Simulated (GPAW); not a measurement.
# Energy-loss spectra of AgI (Iodargyrite) at finite momentum

What would EELS show for AgI (Iodargyrite) at finite q? The cell comes from an older database entry, whose edges can differ from later determinations, mostly by under a per cent.

Method: DFT, LDA, plane-wave PAW (GPAW data sets), scalar-relativistic, linear-response TDDFT with the ALDA kernel, finite momentum transfer, in GPAW 26.7.0.

The database entry behind the starting cell is an old determination (1935), so it need not match the best structure at ambient conditions.

### 1. Starting point

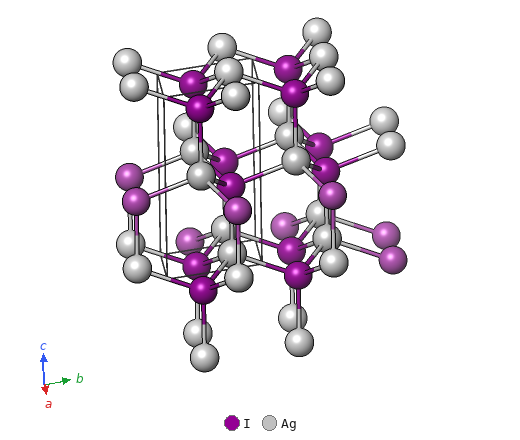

The cell as given, slightly off an axis (iodine purple, silver light grey). 2×2×1 cells are drawn. Some periodic images of atoms are drawn too.

### 2. Ground state

First the ground state: is it a metal or has it a gap?

This step: DFT, LDA, plane-wave PAW (GPAW data sets), scalar-relativistic, ground state (GPAW 26.7.0).

gs.py

```python
from ase import Atoms
from ase.dft.bandgap import bandgap
from gpaw import GPAW, PW, FermiDirac

atoms = Atoms(['I', 'I', 'Ag', 'Ag'],
              cell=[[4.590000000017, 0.000000000000, 0.000000000000],
                    [-2.295000000008, 3.975056603385, 0.000000000000],
                    [0.000000000000, 0.000000000000, 7.520000000000]],
              scaled_positions=[[0.333333333333, 0.666666666667, 0.500000000000],
                                [0.666666666667, 0.333333333333, 0.000000000000],
                                [0.333333333333, 0.666666666667, 0.130000000000],
                                [0.666666666667, 0.333333333333, 0.630000000000]],
              pbc=[True, True, True])
atoms.calc = GPAW(mode=PW(400), xc='LDA', kpts={'size': (6, 6, 3), 'gamma': True},
                  occupations=FermiDirac(0.05), maxiter=150, txt='gs.txt')
print('energy (eV)', atoms.get_potential_energy())
print('Fermi level (eV)', atoms.calc.get_fermi_level())
print('valence electrons', atoms.calc.get_number_of_electrons())
print('gap (eV)', bandgap(atoms.calc, output=None)[0])
print('direct gap (eV)', bandgap(atoms.calc, direct=True, output=None)[0])
atoms.calc.write('gs.gpw')
```

On the command line:

```bash
OMP_NUM_THREADS=1 python gs.py
```

Numbers of over 12 decimals in the logs are rounded to 6 here.

Log:

```text
__  _  _
 | _ |_)|_||  |
 |__||  | ||/\| - 26.7.0

Versions:
  Python: 3.12.14
  ASE:    3.29.0
  Numpy:  2.5.5
  Scipy:  1.18.1
  Libxc:  7.0.0

Input parameters:
  mode=PW(ecut=400.0),
  kpts=MonkhorstPack(size=(6, 6, 3), gamma=True),
  maxiter=150,
  occupations=Occupations(name='fermi-dirac', width=0.05, fixmagmom=False),
  xc=XC(name='LDA')

Diagonalizing LCAO Hamiltonian
Converting LCAO to pw mode

            Ag
[...]
|         16 |        -0.334 |     2.000 |
|         17 |        -0.334 |     2.000 |
[...]
|         30 |         9.308 |     0.000 |
|         31 |         9.787 |     0.000 |

Gap: 1.088 eV
Transition (v -> c):
  (s=0, k=0, n=23, [0.00, 0.00, 0.00]) -> (s=0, k=0, n=24, [0.00, 0.00, 0.00])
No difference between direct/indirect transitions

--- standard output ---
energy (eV) -12.262320
Fermi level (eV) 3.267520
valence electrons 48.0
gap (eV) 1.088312
direct gap (eV) 1.088312
[key lines of the parts left out:]
Converged in 8 steps
Free energy:     -12.262321
dipole moment: (0.000014, 0.000040, -40.109783)  # |e|*Ang
```

Elapsed: 20 s, on 1 thread of Arm Neoverse V2, shared host; peak memory 0.18 GiB.

Read-outs, printed or worked out from the files:

```
energy                 : -12.26 eV
Fermi energy           : 3.268 eV
gap on the k-mesh      : 1.088 eV
direct gap on the mesh : 1.088 eV
electrons              : 48
```

There is a gap, 1.09 eV on this mesh (points off the mesh can give less).

### 3. Bands for the response

At the fixed density, many empty bands are solved on the mesh of the response, since the spectrum sums over them.

This step: DFT, LDA, plane-wave PAW (GPAW data sets), scalar-relativistic, bands at fixed density (GPAW 26.7.0).

nscf.py

```python
from ase.dft.bandgap import bandgap
from gpaw import GPAW, FermiDirac

calc = GPAW('gs.gpw').fixed_density(kpts={'size': (10, 10, 4), 'gamma': True}, nbands=93, convergence={'bands': 87},
                                    occupations=FermiDirac(0.001), txt='nscf.txt')
print('gap (eV)', bandgap(calc, output=None)[0])
print('direct gap (eV)', bandgap(calc, direct=True, output=None)[0])
print('top band over the Fermi level (eV)', min(calc.get_eigenvalues(kpt=k)[86] for k in range(len(calc.get_ibz_k_points()))) - calc.get_fermi_level())
calc.write('full.gpw', mode='all')
```

On the command line:

```bash
OMP_NUM_THREADS=1 python nscf.py
```

Log:

```text
Diagonalizing LCAO Hamiltonian
Converting LCAO to pw mode
convergence criteria:
- Maximum integral of absolute [eigenst]ate change: 4e-08 eV^2 / valence electron
maximum number of iterations: 150

SCF iterations
|iter     |      energy | eigst |  dens |
|iter:   1||             | +3.46 |       |
|iter:   2||             | +2.25 |       |
|iter:   3||             | +1.27 |       |
[...]
|iter:  16||             | -7.07 |       |
|iter:  17||             | -7.28 |       |
|iter:  18||             | -7.42c|       |
SCF steps: 18
  __  _  _
 | _ |_)|_||  |
 |__||  | ||/\| - 26.7.0

Versions:
  Python: 3.12.14
  ASE:    3.29.0
  Numpy:  2.5.5
  Scipy:  1.18.1
  Libxc:  7.0.0

Input parameters:
  mode=PW(ecut=400.0),
  convergence={'bands': 87},
  gpts=array([24, 24, 35]),
  kpts=MonkhorstPack(size=(10, 10, 4), gamma=True),
  maxiter=150,
  nbands=93,
  occupations=Occupations(name='fermi-dirac', width=0.001, fixmagmom=False),
  parallel={},
  xc=XC(name='LDA')

--- standard output ---
gap (eV) 1.088312
direct gap (eV) 1.088312
top band over the Fermi level (eV) 30.343218
```

The job ended after 5.5 min (1 thread; peak memory 0.38 GiB).

### 4. Loss with ALDA

The adiabatic LDA kernel adds short-range exchange and correlation to the response; in crystals it binds no excitons.

This step: DFT, LDA, plane-wave PAW (GPAW data sets), scalar-relativistic, linear-response TDDFT with the ALDA kernel, finite momentum transfer (GPAW 26.7.0).

eels.py

```python
import numpy as np
from gpaw.response.df import DielectricFunction

df = DielectricFunction('full.gpw', frequencies={'type': 'nonlinear', 'domega0': 0.03, 'omega2': 8},
                        ecut=50,
                        eta=0.15,
                        nbands=87,
                        txt='df.txt')
for i, q_c in enumerate([[0.2000000000, 0.0000000000, 0.0000000000], [0.5000000000, 0.0000000000, 0.0000000000]]):
    df.get_eels_spectrum(xc='ALDA', q_c=np.array(q_c), filename=f'eels_{i}.csv')
```

On the command line:

```bash
OMP_NUM_THREADS=1 python eels.py
```

Log:

```text
Using integrator: PointIntegrator
NonLinearFrequencyDescriptor(from 0.000 to 87.150 eV, 528 points)
Nonperiodic BCs:  [False False False]
Using integrator: PointIntegrator
NonLinearFrequencyDescriptor(from 0.000 to 87.150 eV, 528 points)
Nonperiodic BCs:  [False False False]

Calculating chi0 body with:
    Ground state adapter containing:
    Number of spins: 1
    Number of kpoints: 400
    Number of irreducible kpoints: 50
    Number of completely occupied states: 24
    Number of partially occupied states: 24

    Linear response parametrization:
    q_c: [0.2, 0.0, 0.0]
    Number of frequency points: 528
    Planewave cutoff: 50.0
    Number of bands: 87
    Number of planewaves: 111
    Broadening (eta): 0.15

Integrating chi0 body.

Symmetries of q_c:
    Direct symmetries (Uq -> q): 2
    Indirect symmetries (TUq -> q): 0
In total 2 allowed symmetries.

220 groups of equivalent kpoints. 45.000000% reduction.

Integral kind: spectral function
```

Wall time 3 min (1 thread); peak memory 1.3 GiB.

Numbers from this step:

| Item | Value |
| --- | --- |
| centre of weight of the strongest loss peak in the window | 17.31 eV |

The momentum lies along (0.87, 0.50, 0.00); shown as far as the bands summed reach, 30 eV. Loss function −Im 1/ε(q,E) against energy loss; read off at these points:

```
energy loss (eV)  q = 0.32 Å⁻¹  q = 0.79 Å⁻¹
             0.0             0             0
             2.0        0.0213       0.00363
             4.0        0.0822        0.0511
             6.0         0.143         0.140
             8.0         0.264         0.266
            10.0         0.526         0.427
            12.0         0.934         0.577
            12.5          1.01         0.614
            13.4          1.04         0.713
            14.0         0.975         0.705
            16.0         0.929         0.767
            17.3          1.13         0.902
            18.0          1.07         0.961
            20.0         0.914         0.946
            22.0         0.835         0.830
            24.0         0.688         0.688
            26.0         0.586         0.624
            28.0         0.549         0.539
```

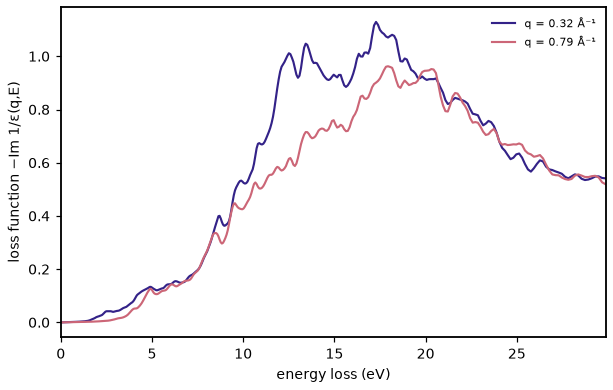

Loss function −Im 1/ε(q,E), plotted against energy loss.

### 5. Loss at finite momentum

The inverse dielectric function at finite momentum is what electrons and inelastic X-rays measure.

This step: DFT, LDA, plane-wave PAW (GPAW data sets), scalar-relativistic, RPA, finite momentum transfer (GPAW 26.7.0).

eels.py

```python
import numpy as np
from gpaw.response.df import DielectricFunction

df = DielectricFunction('full.gpw', frequencies={'type': 'nonlinear', 'domega0': 0.03, 'omega2': 8},
                        ecut=50,
                        eta=0.15,
                        nbands=87,
                        txt='df.txt')
for i, q_c in enumerate([[0.1000000000, 0.0000000000, 0.0000000000], [0.2000000000, 0.0000000000, 0.0000000000], [0.3000000000, 0.0000000000, 0.0000000000], [0.5000000000, 0.0000000000, 0.0000000000], [0.8000000000, 0.0000000000, 0.0000000000], [1.0000000000, 0.0000000000, 0.0000000000]]):
    df.get_eels_spectrum(xc='RPA', q_c=np.array(q_c), filename=f'eels_{i}.csv')
```

On the command line:

```bash
OMP_NUM_THREADS=1 python eels.py
```

Log:

```text
Using integrator: PointIntegrator
NonLinearFrequencyDescriptor(from 0.000 to 87.150 eV, 528 points)
Nonperiodic BCs:  [False False False]
Using integrator: PointIntegrator
NonLinearFrequencyDescriptor(from 0.000 to 87.150 eV, 528 points)
Nonperiodic BCs:  [False False False]

Calculating chi0 body with:
    Ground state adapter containing:
    Number of spins: 1
    Number of kpoints: 400
    Number of irreducible kpoints: 50
    Number of completely occupied states: 24
    Number of partially occupied states: 24

    Linear response parametrization:
    q_c: [0.1, 0.0, 0.0]
    Number of frequency points: 528
    Planewave cutoff: 50.0
    Number of bands: 87
    Number of planewaves: 109
    Broadening (eta): 0.15

Integrating chi0 body.

Symmetries of q_c:
    Direct symmetries (Uq -> q): 2
    Indirect symmetries (TUq -> q): 0
In total 2 allowed symmetries.

220 groups of equivalent kpoints. 45.000000% reduction.

Integral kind: spectral function
```

Run time: 7.8 min. Hardware: 1 thread; peak memory 0.55 GiB.

The loss function −Im 1/ε(q,E) has structure finer than the step of the table below, so its rows give means over 2.5 eV, whole bins alone (the curve runs from 0 to 29.9 eV). Peaks (eV: height): q = 0.16 Å⁻¹ 13.51: 1.10, 17.39: 1.07; q = 0.32 Å⁻¹ 13.43: 1.03, 17.39: 1.05; q = 0.47 Å⁻¹ 17.39: 1.01; q = 0.79 Å⁻¹ 17.83: 0.912; q = 1.26 Å⁻¹ 24.97: 0.691.

The momentum lies along (0.87, 0.50, 0.00); shown as far as the bands summed reach, 30 eV. The loss function −Im 1/ε(q,E) by energy loss; means over each step:

```
energy loss (eV)  q = 0.16 Å⁻¹  q = 0.32 Å⁻¹  q = 0.47 Å⁻¹  q = 0.79 Å⁻¹  q = 1.26 Å⁻¹
             2.5        0.0438        0.0328        0.0214       0.00853       0.00951
             5.0         0.128         0.121         0.111        0.0883        0.0710
             7.5         0.242         0.232         0.219         0.189         0.139
            10.0         0.534         0.520         0.489         0.395         0.252
            12.5         0.989         0.911         0.799         0.560         0.317
            15.0         0.919         0.898         0.860         0.695         0.355
            17.5         0.997         0.987         0.967         0.848         0.511
            20.0         0.849         0.868         0.881         0.856         0.629
            22.5         0.778         0.768         0.757         0.750         0.667
            25.0         0.610         0.605         0.607         0.632         0.657
            27.5         0.560         0.545         0.533         0.539         0.595
```

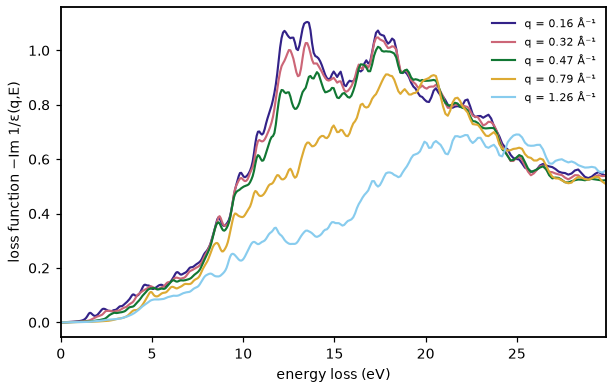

Loss function −Im 1/ε(q,E), plotted against energy loss.

### 6. What came out

```json
{"centre of weight of the strongest loss peak in the window (loss with ALDA, q = 0.32 per Å)": "17.3 eV"}
```

In words: At q = 0.32 Å⁻¹ the loss function has distinct maxima near 12.5 eV, 13.4 eV and 17.3 eV. Heights and fine structure depend on the k-mesh and the broadening typed. Spin-orbit coupling is left out although heavy atoms are present. The window ends at 30 eV, and stronger loss can lie above it. Excitons are missing, and the LDA gap sets the onset of loss too low as a rule.

[Machine, clock and banner lines and Python warnings are left out of the logs.]

[Logs are printed without paths, hosts, clocks, repeated set-up lines and the standing remarks that a program may print on its own settings, such as how far it seeks lower states.]

[Hosts, paths, dates, database ids (printed as entryN), source tags and the programs' standing remarks are cut or masked in the printed files.]
